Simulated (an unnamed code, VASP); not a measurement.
**Cross-check of SrNi2As2 between VASP and the unnamed code**

Wanted: the spread between two codes on one cell, functional and k mesh.

Calculated with the unnamed code; plane waves, with VASP 6.6.1 beside it; single point at LDA and relaxation of cell and atoms at r2SCAN with rVV10.

## Step 1: The starting structure

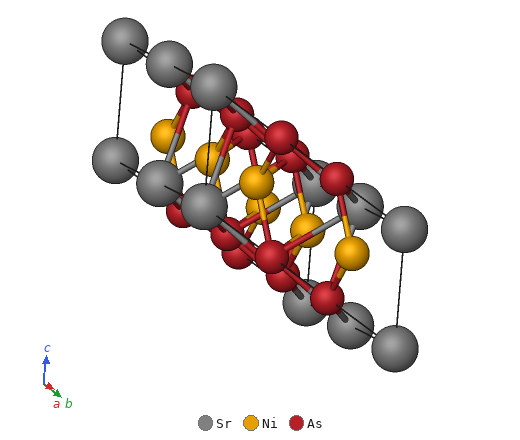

Start, viewed slightly off an axis; strontium grey, nickel orange, arsenic red. Bonds to atoms that aren't drawn are left out. Some periodic images of atoms are drawn too.

## Step 2: unnamed code: single point, LDA

The unnamed code runs on its default PAW (the set named soft_2) files.

A single point gives forces, pressure and levels at one fixed geometry, so differences don't come from the geometry; what else differs is listed under the comparison.

input.yaml

```yaml
crystal:
  lattice:
    - [-4.073255465, 4.073255465, 10.9912001768]
    - [0.0, 0.0, 10.9912001768]
    - [0.0, 4.073255465, 0.0]
  atoms:
    - { symbol: Sr, position: [0.0, 0.0, 0.0] }
    - { symbol: Sr, position: [0.5, 0.0, 0.0] }
    - { symbol: Ni, position: [0.0, 0.25, 0.5], spin: 1.0 }
    - { symbol: Ni, position: [0.5, 0.25, 0.5], spin: -1.0 }
    - { symbol: Ni, position: [0.5, 0.75, 0.5], spin: 1.0 }
    - { symbol: Ni, position: [0.0, 0.75, 0.5], spin: -1.0 }
    - { symbol: As, position: [0.0, 0.64527323, 0.0] }
    - { symbol: As, position: [0.5, 0.64527323, 0.0] }
    - { symbol: As, position: [0.0, 0.35472677, 0.0] }
    - { symbol: As, position: [0.5, 0.35472677, 0.0] }
hamiltonian:
  xc: lda
  pseudopotentials: { kind: paw }
magnetization:
  spin_polarized: true
kpoints:
  mp_grid: { grid: [8, 8, 8] }
scf:
  occupations: { method: fermi_dirac, width: 0.05 }
  n_extra_bands: 10
output:
  forces: true
  stress: true
  eigenvalues: true
```

Command:

```sh
$ dft run input.yaml --threads 4 --pin off --max-ram 9216MiB --backend cpu --events-out ev --progress --plain --runs-dir out
```

Numbers of over 12 decimals in the logs are rounded to 6 here.

Log:

```text
scf.n_extra_bands = 10 over 76 filled bands (N_el = 152.0): the run solves 86 bands
Engine: dft, aarch64-unknown-linux-gnu
Pseudopotentials: kind: paw
Pseudopotential: Sr, paw, valence charge 10, recommended cutoff 420 eV (normal), Sr.paw
Pseudopotential: Ni, paw, valence charge 18, recommended cutoff 420 eV (normal), Ni.paw
Pseudopotential: As, paw, valence charge 15, recommended cutoff 420 eV (normal), As.paw
Functional definition: SPW92
  exchange = slater_x
  correlation = pw_c
Crystal: 10 atoms, lattice volume = 182.360 Å³
Basis set: ecut = 420 eV, 3589 PW (Γ)
Bands: 86, of which v1, the nominal top of the filled ones, is band 76 counted from 1 (75 counted from 0)
Symmetry: 16 space group operations
Space group: P4/nmm (ITA 129), of the structure as read, at distance tolerance 5.7e-5 Å
Magnetic group: BNS 129.422 (UNI 1082), of the structure as read, at distance tolerance 5.7e-5 Å
k-points: 75 of 512
Non-local potential: Sr, projectors of the file, l = 0: 3, l = 1: 2, l = 2: 2
Non-local potential: Ni, projectors of the file, l = 0: 3, l = 1: 2, l = 2: 3, l = 3: 1
Non-local potential: As, projectors of the file, l = 0: 2, l = 1: 2, l = 2: 3, l = 3: 1
PAW form: soft (Blöchl's): semilocal exchange-correlation on the pseudo side does not see the compensation charge
PAW frozen core: Sr, regenerated for the run's functional, and the local potential with it (the file was generated under x = pbe(κ = 0.804, μ = 0.219515), c = pbe(β = 0.066725))
PAW frozen core: Ni, regenerated for the run's functional, and the local potential with it (the file was generated under x = pbe(κ = 0.804, μ = 0.219515), c = pbe(β = 0.066725))
PAW frozen core: As, regenerated for the run's functional, and the local potential with it (the file was generated under x = pbe(κ = 0.804, μ = 0.219515), c = pbe(β = 0.066725))
PAW one-centre angular grid: Sr, 110 points (default); XC on 64 Gauss nodes
PAW one-centre angular grid: Ni, 590 points (default); XC on 64 Gauss nodes
PAW one-centre angular grid: As, 590 points (default); XC on 64 Gauss nodes
Initial density: superposition of atomic densities (chi_scale 0.1, normalization cell, long waves kept (reshape's long-wave potential 0.01 eV rms))
Starting moments: Σ|m| = 4 μB on 4 of 10 sites
Starting magnetic order: antiferromagnet; a translation exchanges its spin sublattices: spin-degenerate at every k-point
Initial wavefunctions: pseudopotential atomic-orbital guess
Functional: x = slater, c = lda
SCF iter   1: F=—  HF=-49083.688223 eV  |F-HF|=—  |Δ(HF+E_count)|=         —  Δρ=5.76e-2 (↑5.76e-2 ↓5.76e-2)  dr2=2.09e1  dr2_m=4.66e-1  M=0.000 μB ∫|m|=3.100 μB  β_m=0.30  ethr=3.10e-3  ⟨swp⟩=6.9  Hψ=25627  notcnv=0  defer=22
Mixer restart at iter 1: flushing history
preconditioner: auto → Kerker (q_TF=auto, 2.647 Å⁻¹)  [metal: Δε(μ)=0.015 eV  Ē_g=8.118 eV  σ=0.050 eV  W_gap=0.07  n_scr=56 (ndim 8)  ℏωp=24.0 eV  f_vac=0.000  D(μ)=9.05/eV (n_scr^D=74)]
spin=Collinear: Kerker preconditioning applied to the charge; magnetization (m = ρ↑ − ρ↓) channel mixes plain (no charge-response kernel on spin).
SCF iter   2: F=—  HF=-49077.161431 eV  |F-HF|=—  |Δ(HF+E_count)|=    6.53e0  Δρ=5.32e-2 (↑5.32e-2 ↓5.32e-2)  dr2=2.57e0  dr2_m=3.97e0  M=0.000 μB ∫|m|=0.930 μB  β_m=0.29  ethr=3.10e-3  ⟨swp⟩=3.0  Hψ=14098  notcnv=0  defer=139
SCF iter   3: F=—  HF=-49079.265943 eV  |F-HF|=—  |Δ(HF+E_count)|=    2.10e0  Δρ=4.37e-2 (↑4.37e-2 ↓4.37e-2)  dr2=1.29e0  dr2_m=2.91e0  M=0.000 μB ∫|m|=0.732 μB  β_m=0.09  ethr=1.69e-3  ⟨swp⟩=2.0  Hψ=9954  notcnv=0  defer=162
SCF iter   4: F=—  HF=-49080.577040 eV  |F-HF|=—  |Δ(HF+E_count)|=    1.31e0  Δρ=3.70e-2 (↑3.70e-2 ↓3.70e-2)  dr2=8.79e-1  dr2_m=2.15e0  M=0.000 μB ∫|m|=0.599 μB  β_m=0.13  ethr=8.46e-4  ⟨swp⟩=2.0  Hψ=8401  notcnv=0  defer=162
SCF iter   5: F=—  HF=-49082.702084 eV  |F-HF|=—  |Δ(HF+E_count)|=    2.13e0  Δρ=2.33e-2 (↑2.33e-2 ↓2.33e-2)  dr2=5.93e-1  dr2_m=7.93e-1  M=0.000 μB ∫|m|=0.332 μB  β_m=0.50  ethr=5.78e-4  ⟨swp⟩=2.9  Hψ=10612  notcnv=0  defer=160
SCF iter   6: F=—  HF=-49083.995252 eV  |F-HF|=—  |Δ(HF+E_count)|=    1.29e0  Δρ=1.31e-2 (↑1.31e-2 ↓1.31e-2)  dr2=4.35e-2  dr2_m=2.66e-1  M=0.000 μB ∫|m|=0.172 μB  β_m=0.64  ethr=3.90e-4  ⟨swp⟩=3.1  Hψ=10416  notcnv=0  defer=160
SCF iter   7: F=—  HF=-49083.980231 eV  |F-HF|=—  |Δ(HF+E_count)|=   1.50e-2  Δρ=6.01e-3 (↑6.01e-3 ↓6.01e-3)  dr2=3.58e-2  dr2_m=5.34e-2  M=0.000 μB ∫|m|=0.075 μB  β_m=0.82  ethr=2.86e-5  ⟨swp⟩=2.1  Hψ=11266  notcnv=0  defer=164
SCF iter   8: F=—  HF=-49083.978282 eV  |F-HF|=—  |Δ(HF+E_count)|=   1.95e-3  Δρ=9.34e-3 (↑9.34e-3 ↓9.34e-3)  dr2=6.42e-2  dr2_m=1.28e-1  M=0.000 μB ∫|m|=0.117 μB  β_m=0.70  ethr=2.35e-5  ⟨swp⟩=2.2  Hψ=12471  notcnv=0  defer=164
SCF iter   9: F=—  HF=-49083.976694 eV  |F-HF|=—  |Δ(HF+E_count)|=   1.59e-3  Δρ=6.19e-3 (↑6.19e-3 ↓6.19e-3)  dr2=1.27e-2  dr2_m=6.03e-2  M=0.000 μB ∫|m|=0.083 μB  β_m=0.85  ethr=2.35e-5  ⟨swp⟩=2.0  Hψ=8644  notcnv=0  defer=164
SCF iter  10: F=—  HF=-49083.974500 eV  |F-HF|=—  |Δ(HF+E_count)|=   2.19e-3  Δρ=1.52e-3 (↑1.52e-3 ↓1.52e-3)  dr2=9.57e-4  dr2_m=3.67e-3  M=0.000 μB ∫|m|=0.021 μB  β_m=0.70  ethr=8.36e-6  ⟨swp⟩=2.1  Hψ=9303  notcnv=0  defer=164
SCF iter  11: F=—  HF=-49083.974214 eV  |F-HF|=—  |Δ(HF+E_count)|=   2.86e-4  Δρ=2.76e-4 (↑2.76e-4 ↓2.76e-4)  dr2=1.51e-4  dr2_m=9.62e-5  M=0.000 μB ∫|m|=0.004 μB  β_m=0.73  ethr=6.30e-7  ⟨swp⟩=2.0  Hψ=11780  notcnv=0  defer=161
SCF iter  12: F=—  HF=-49083.974190 eV  |F-HF|=—  |Δ(HF+E_count)|=   2.36e-5  Δρ=7.26e-5 (↑7.26e-5 ↓7.26e-5)  dr2=3.27e-5  dr2_m=8.68e-7  M=0.000 μB ∫|m|=0.000 μB  β_m=0.86  ethr=9.93e-8  ⟨swp⟩=2.0  Hψ=6996  notcnv=0  defer=161
SCF iter  13: F=—  HF=-49083.974187 eV  |F-HF|=—  |Δ(HF+E_count)|=   2.49e-6  Δρ=6.24e-6 (↑6.24e-6 ↓6.24e-6)  dr2=5.00e-7  dr2_m=2.67e-9  M=0.000 μB ∫|m|=0.000 μB  β_m=0.92  ethr=2.15e-8  ⟨swp⟩=2.0  Hψ=8376  notcnv=0  defer=161
SCF iter  14: F=—  HF=-49083.974188 eV  |F-HF|=—  |Δ(HF+E_count)|=   6.90e-7  Δρ=1.80e-5 (↑1.80e-5 ↓1.80e-5)  dr2=2.14e-6  dr2_m=3.12e-10  M=0.000 μB ∫|m|=0.000 μB  β_m=0.92  ethr=3.29e-10  ⟨swp⟩=2.0  Hψ=11938  notcnv=0  defer=161
SCF iter  15: F=—  HF=-49083.974188 eV  |F-HF|=—  |Δ(HF+E_count)|=   1.03e-8  Δρ=1.55e-6 (↑1.55e-6 ↓1.55e-6)  dr2=4.56e-8  dr2_m=1.48e-11  M=0.000 μB ∫|m|=0.000 μB  β_m=0.96  ethr=3.29e-10  ⟨swp⟩=2.2  Hψ=11766  notcnv=0  defer=161
SCF iter  16: F=—  HF=-49083.974188 eV  |F-HF|=—  |Δ(HF+E_count)|=  9.68e-10  Δρ=4.05e-6 (↑4.05e-6 ↓4.05e-6)  dr2=1.12e-7  dr2_m=1.28e-12  M=0.000 μB ∫|m|=0.000 μB  β_m=0.98  ethr=3.00e-11  ⟨swp⟩=2.0  Hψ=9180  notcnv=0  defer=161
SCF iter  17: F=-49083.974188 eV  HF=-49083.974188 eV  |F-HF|=1.62e-8  |Δ(HF+E_count)|=   1.00e-8  Δρ=1.65e-6 (↑1.65e-6 ↓1.65e-6)  dr2=1.62e-8  dr2_m=1.03e-12  M=0.000 μB ∫|m|=0.000 μB  ethr=3.00e-11  ⟨swp⟩=8.9  Hψ=24479  notcnv=0
SCF 1 converged in 17 iterations: F = -49083.974188 eV  dr2 = 1.62e-8
  greatest PAW one-centre occupation: 1.002 electrons in one spin orbital (limit 2), on the Ni atom at site 5 (counted from 0), in its partial waves of l = 1
WARN: the starting moments were not kept: the SCF closed with an absolute magnetisation of 3.4e-7 μB, where they sum to 4 μB in size (4 sites). That is at most 0.1 of that sum. Measured as dr2_m measures the in/out step, that magnetisation stands 1.4e-14 eV from none, at or under the dr2_threshold of 1.0e-7 eV: it is no larger than a step whose dr2_m would equal this threshold. The system may hold no moment; this SCF [...]
SCF converged after 17 iterations
Magnetization: 0.0000 μB (76.0000 up, 76.0000 down)
Absolute magnetization: 0.0000 μB (∫|ρ↑−ρ↓|, with the PAW one-centre terms)
Spin contamination: 0.0000 ħ² per cell (⟨S²⟩ above its minimum at these occupations)
Per-site moments (μB) at R_I (Å): [(9.723494266379366e-17, 1.358450), (-9.723494502661878e-17, 1.358450), (9.216665357728033e-9, 0.965005), (-9.216665357728035e-9, 0.965005), (9.216665335889999e-9, 0.965005), (-9.21666533589e-9, 0.965005), (-3.6669269717597587e-9, 0.965005), (3.6669269717597563e-9, 0.965005), (3.6669268752400483e-9, 0.965005), (-3.6669268752400488e-9, 0.965005)]
Free energy (F): -49083.974188 eV
Harris-Foulkes:  -49083.974188 eV  (|F-HF|=1.62e-8)
Internal energy: -49083.926741 eV  (E = F + TS)
E sigma→0 (E₀):  -49083.950464 eV
Entropy (-TS):   -0.047448 eV (-4.745 meV/atom)
Fermi energy:    12.422854 eV
--- Per-component energies (eV) ---
  E_band       = -2462.014175
  E_kinetic    = 2052.373886
  E_local      = -28676.856888  (includes V_loc(G=0)·N_el)
  E_nonlocal   = 325.878601
  E_hartree    = 13119.488595
  E_xc         = -1000.466042
  E_vxc        = -1084.203721  (∫ρ·V_xc dr)
  E_paw        = -18481.670399  (= ΣΔE_a)
  E_vpaw       = -1318.207128  (= ΣTr[D̂ρ^β])
  E_aug_tail   = 0.001558  (compensation charges beyond the density's cutoff)
  E_ewald      = -16433.301723
  E_core_change = 10.625673  (= ΣΔE_core)
  E_smearing   = -0.047448  (= −TS)
  E_closure    = -0.000000  (closes the sum)
  Σ components = -49083.974188   (vs F -49083.974188, Δ=0.00e0)
--- Forces (eV/Å), atoms counted from 1 ---
  atom   1  Sr     0.00000000    -0.00000000    -0.00000000
  atom   2  Sr     0.00000000    -0.00000000     0.00000000
  atom   3  Ni     0.00000000    -0.00000000     0.00000000
  atom   4  Ni    -0.00000000     0.00000000     0.00000000
  atom   5  Ni    -0.00000000    -0.00000000     0.00000000
  atom   6  Ni     0.00000000     0.00000000     0.00000000
  atom   7  As    -0.00000000    -0.00000000     0.17736124
  atom   8  As    -0.00000000    -0.00000000     0.17736124
  atom   9  As     0.00000000     0.00000000    -0.17736124
  atom  10  As    -0.00000000     0.00000000    -0.17736124
  max |Σ_I F_I| component: 4.77e-18 eV/Å
--- Stress (GPa, compression-positive) ---
       -5.397151       0.000000       0.000000
        0.000000      -5.397151       0.000000
        0.000000       0.000000      -5.330476
  P = ⅓ Tr σ = -5.3749 GPa (-53.749 kbar)
--- Band table (eV; the first three rows and the last of 150) ---
  k-point 0 ↑: bands = [... 72 lower, 11.5177, 12.2415, 12.4375, 13.2065, 13.4265, 13.8495, 13.8495, 14.2923, ... 6 higher]
  k-point 1 ↑: bands = [... 72 lower, 11.7096, 12.1186, 12.5814, 12.6160, 12.9438, 13.5798, 14.2060, 14.2146, ... 6 higher]
  k-point 2 ↑: bands = [... 72 lower, 11.7498, 11.7968, 11.9922, 12.1793, 12.3394, 12.4544, 13.1761, 14.5388, ... 6 higher]
  k-point 74 ↓: bands = [... 72 lower, 11.0274, 11.0274, 11.7156, 11.7156, 11.7156, 11.7156, 11.7452, 11.7452, ... 6 higher]
```

It took 2.4 min on 4 threads of Arm Neoverse V1, shared host; peak memory 2.5 GiB; 9.6 min of CPU time.

The run ends at a pressure of -5.37 GPa, with forces up to 0.18 eV/Å.

(Part 1 of 3 ends here.)

[Lines on the potential files, build, host, timing and source positions are cut from VASP's logs without a mark.]

[Logs are printed without paths, hosts, clocks, repeated set-up lines and the standing remarks that a program may print on its own settings, such as how far it seeks lower states.]

[Hosts, paths, dates, database ids (printed as entryN), source tags and the programs' standing remarks are cut or masked in the printed files.]
